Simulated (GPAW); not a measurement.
# CaS: which peaks come from the k-mesh?

Oldhamite (CaS), cubic, space group Fm3̄m (No. 225), a = 5.686 Å. Two runs with PBE in GPAW differ in the mesh of k-points. The plot shows ε₂, with Lorentzian lines of 0.30 eV full width. The finer run also keeps more bands (45 against 32), which lie too high to show in the plot.

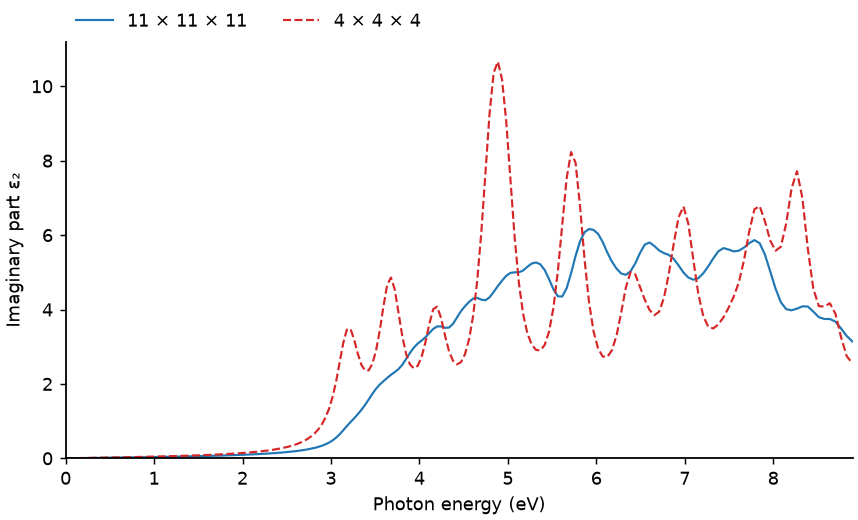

The two curves differ by up to 57 % of the tallest peak. The coarse mesh has peaks at 3.2, 3.7, 4.9 and 5.7 eV where the fine one gives less than two thirds of the height. With few points each transition shows as a line of its own, so such peaks belong largely to the sampling, not to the crystal.

Values given without a source come from calculations.

Measured cost of this study's runs, whether or not they are used above (GPAW, PBE, CaS, 2 atoms, cutoff 500 eV), all on 1 thread of Arm Neoverse V1, shared host:

| run | k-mesh | local-field cutoff | wall time |
| --- | --- | --- | --- |
| SCF | 7×7×7 | – | 6.1 s |
| states at fixed density | 11×11×11 | – | 85 s |
| dielectric function | 11×11×11 | 60 eV | 12 s |
| states at fixed density | 4×4×4 | – | 9.8 s |
| dielectric function | 4×4×4 | 60 eV | 3.6 s |

Each time is that of one step. Some steps read the files of earlier runs, which need not all be listed here.
